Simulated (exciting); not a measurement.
# S K-edge absorption of SiS2, all-electron BSE, part 3 of 3

Wanted: the near-edge spectrum and the bound core excitons at the S K edge of SiS2.

exciting sodium; X-ray absorption, core-level Bethe-Salpeter equation, exchange and statically screened direct term, Tamm-Dancoff, all-electron LAPW+lo LDA.

So far. Step 5 (Independent particles): Maxima (height): 1.5 eV (0.44), 3.4 eV (0.33), 5.2 eV (0.33), 7.6 eV (0.34) and 12.2 eV (0.27); 2 lower ones aren't listed. Against the singlet run the r.m.s. difference is 66 %. Moving the earlier curve by +2.2 eV leaves 34 %. The highest maximum lies at 1.5 eV (0.44), against -0.8 eV (1.00). Step 6 (Exchange alone): Maxima (height): 1.5 eV (0.44), 3.4 eV (0.33), 5.2 eV (0.33), 7.6 eV (0.34) and 12.2 eV (0.27); 2 lower ones aren't listed.

## Step 8: Another input

In this try the input is made faulty on purpose, to show what that does.

File input.xml:

```
<input>
  <title>SiS2</title>
  <structure speciespath="." autormt="false" epslat="1.0e-5">
    <crystal>
      <basevect>-5.1211577968 5.1211577968 8.2373161757</basevect>
      <basevect>5.1211577968 -5.1211577968 8.2373161757</basevect>
      <basevect>5.1211577968 5.1211577968 -8.2373161757</basevect>
    </crystal>
    <species speciesfile="S.xml" rmt="1.666">
      <atom coord="0.1022000000 0.6250000000 0.9772000000"/>
      <atom coord="0.8750000000 0.8978000000 0.5228000000"/>
      <atom coord="0.6478000000 0.1250000000 0.0228000000"/>
      <atom coord="0.3750000000 0.3522000000 0.4772000000"/>
    </species>
    <species speciesfile="Si.xml" rmt="2.240">
      <atom coord="0.7500000000 0.2500000000 0.5000000000"/>
      <atom coord="0.0000000000 0.0000000000 0.0000000000"/>
    </species>
  </structure>
  <groundstate do="skip" xctype="LDA_PW" ngridk="3 3 4" rgkmax="7" gmaxvr="14" nempty="8" swidth="0.001" maxscl="100" epsengy="1e-5"/>
  <xs xstype="BSE" ngridk="3 3 3" ngridq="3 3 3" vkloff="0.097 0.273 0.493" rgkmax="7" nempty="47" gqmax="3" lmaxapwwf="5" lmaxemat="2" broad="0.01654" tevout="true">
    <energywindow intv="87.470 89.087" points="439"/>
    <screening screentype="full" nempty="3"/>
    <BSE xas="true" xasspecies="1" xasatom="1" xasedge="K" bsetype="singlet" nstlxas="1 43"/>
    <qpointset>
      <qpoint>0 0 0</qpoint>
    </qpointset>
    <plan>
      <doonly task="scrgeneigvec"/>
      <doonly task="scrwritepmat"/>
      <doonly task="screen"/>
      <doonly task="scrcoulint"/>
    </plan>
  </xs>
</input>
```

File input.xml for the last start (plan only):

```
  <plan>
    <doonly task="bse"/>
  </plan>
```

Run with:

```sh
$ OMP_NUM_THREADS=1 mpirun -n 2 exciting
$ OMP_NUM_THREADS=2 exciting
```

Numbers of over 12 decimals in the logs are rounded to 6 here.

Output:

```text
| EXCITING SODIUM started for task scrgeneigvec ( 401)                         =
One-shot GS runs for BSE calculations
One-shot GS runs for k+qmt/2 grids
Info(xsgeneigvec): Generating eigenvectors for Q-point      1
Using screening GS parameters.
Info(xsgeneigvec): Generation of eigenvectors finished
| EXCITING SODIUM started for task scrwritepmat ( 420)                         =
Info(writepmatxs): Momentum matrix elements finished
Info(scrwritepmat): Momentum matrix elements for screening finished
| EXCITING SODIUM started for task screen ( 430)                               =
[...]
Info(setup_bse_block): Setting up RR part of hamiltonian
Info(setup_bse_block): Singlet spin state
Info(bse): Diagonalizing RR Hamiltonian (TDA)
Info(bse): Invoking Lapack routine ZHEEVR
      2322 eigen solutions found in the interval:
         i1=       1 i2=    2322
Info(bse): Writing excition energies and oscillator strengths to text file.
Info(makespectrum_dist): Making spectrum using formula for coupling with time reversed AR basis.
Info(makespectrum_dist): Using formalism for vanishing momentum transfer.
Info(writederived): Writing quantities derived from the macroscopic dielectric function.
Info(bselauncher): Spectrum finished for iqmt=  1
Info(bselauncher): All done for BSE type singlet
```

Elapsed: 11 min, on 2 MPI ranks of Arm Neoverse V1, shared host.

Wall time by task: scrgeneigvec 37 s, scrwritepmat 4.6 s, screen 58 s, scrcoulint 9.5 min, bse 13 s.

The input has a fault: far too few empty states in the screening. The spectrum differs from the singlet run by 83 % r.m.s. Moving the earlier curve by -1.8 eV leaves 27 %. The highest maximum lies at -2.5 eV (1.36), against -0.8 eV (1.00). The first bright state moves from -0.81 to -2.55 eV. Too few states underscreen, so the attraction is too strong.

```csv
E (eV),first run,this run
-6.0,0.01,0.03
-5.0,0.02,0.05
-4.0,0.03,0.13
-3.0,0.05,0.63
-2.0,0.14,0.70
-1.0,0.81,0.41
0.0,0.53,0.36
1.0,0.39,0.23
2.0,0.31,0.24
3.0,0.30,0.26
4.0,0.30,0.30
5.0,0.31,0.26
6.0,0.31,0.22
7.0,0.27,0.19
8.0,0.21,0.16
9.0,0.19,0.14
10.0,0.19,0.14
11.0,0.20,0.17
12.0,0.20,0.15
13.0,0.18,0.14
14.0,0.17,0.13
15.0,0.17,0.13
```

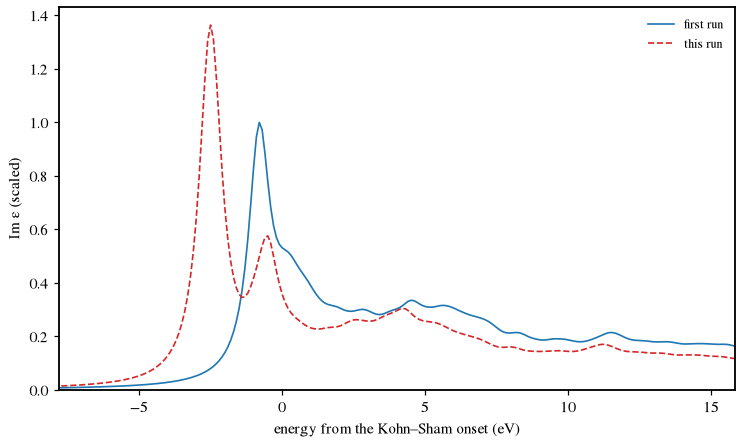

This run beside the first singlet run.

## Step 9: From independent particles to the full kernel

```
  level  curve passes 0.15 (eV)  highest maximum (eV)  its height
     IP                     0.3                   1.5        0.44
    RPA                     0.3                   1.5        0.44
singlet                    -1.9                  -0.8        1.00
```

| E (eV) | IP | RPA | singlet |
| --- | --- | --- | --- |
| -4.0 | 0.01 | 0.01 | 0.03 |
| -3.0 | 0.01 | 0.01 | 0.05 |
| -2.0 | 0.02 | 0.02 | 0.14 |
| -1.0 | 0.04 | 0.04 | 0.81 |
| 0.0 | 0.10 | 0.10 | 0.53 |
| 1.0 | 0.39 | 0.39 | 0.39 |
| 2.0 | 0.38 | 0.38 | 0.31 |
| 3.0 | 0.32 | 0.32 | 0.30 |
| 4.0 | 0.29 | 0.29 | 0.30 |
| 5.0 | 0.32 | 0.32 | 0.31 |
| 6.0 | 0.31 | 0.31 | 0.31 |
| 7.0 | 0.34 | 0.34 | 0.27 |
| 8.0 | 0.32 | 0.32 | 0.21 |
| 9.0 | 0.28 | 0.28 | 0.19 |
| 10.0 | 0.25 | 0.25 | 0.19 |
| 11.0 | 0.23 | 0.23 | 0.20 |
| 12.0 | 0.27 | 0.27 | 0.20 |
| 13.0 | 0.26 | 0.26 | 0.18 |
| 14.0 | 0.25 | 0.25 | 0.17 |
| 15.0 | 0.25 | 0.25 | 0.17 |

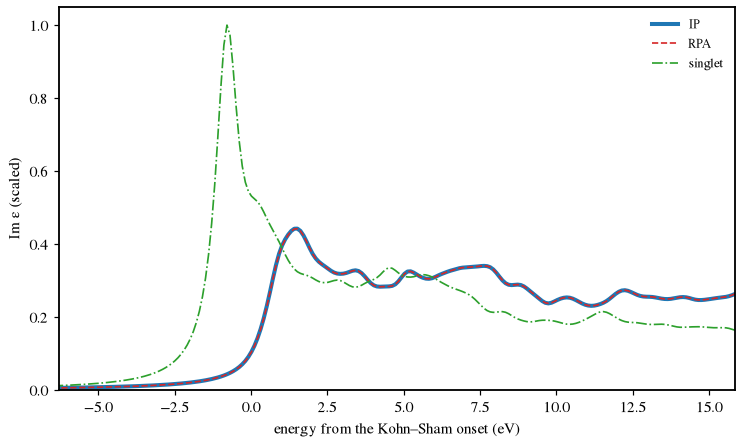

The spectrum at each level.

## Step 10: Summary of results

```
absorber and edge   : S K, atom 1
surroundings        : 2 Si at 2.13 Å (bent, 109°, site symmetry 2)
first bright state  : -0.81 eV from the Kohn–Sham onset, on this mesh
highest maximum     : -0.8 eV
cost of the BSE run : 33 min on 2 MPI ranks of Arm Neoverse V1, shared host; the last task ran on as many threads
```

**Reading.** Is a core exciton bound? Yes on this mesh: the first bright state (over 5 % of the brightest) lies at -0.81 eV from the Kohn–Sham onset and at -1.08 eV from the lowest bare transition of its own mesh. Changing the half width (eV) from 0.45 to 1.35 alters the spectrum by 31 % r.m.s. Exchange alone changes the independent-particle spectrum by 0.1 % r.m.s. Binding energies aren't converged on 27 k points, and fine structure above the first lines is partly noise of the mesh. The kernel cutoff is low for a compact core orbital, so the effect of exchange is a lower bound. The zero comes from the unshifted 3×3×4 ground-state mesh; it is exact only where the band minimum lies on that mesh. The Kohn–Sham onset, 2392 eV, is no photon energy (tabulated edge of the element: 2472 eV): the scale needs a rigid shift. No quasiparticle correction widens the gap or stretches the bands. Vibrations and energy-dependent lifetimes are left out. The structure is a published determination, not relaxed.

[Banner, clock and machine lines of the logs are left out without a mark of their own.]

[Logs are printed without paths, hosts, clocks, repeated set-up lines and the standing remarks that a program may print on its own settings, such as how far it seeks lower states.]

[Hosts, paths, dates, database ids (printed as entryN), source tags and the programs' standing remarks are cut or masked in the printed files.]
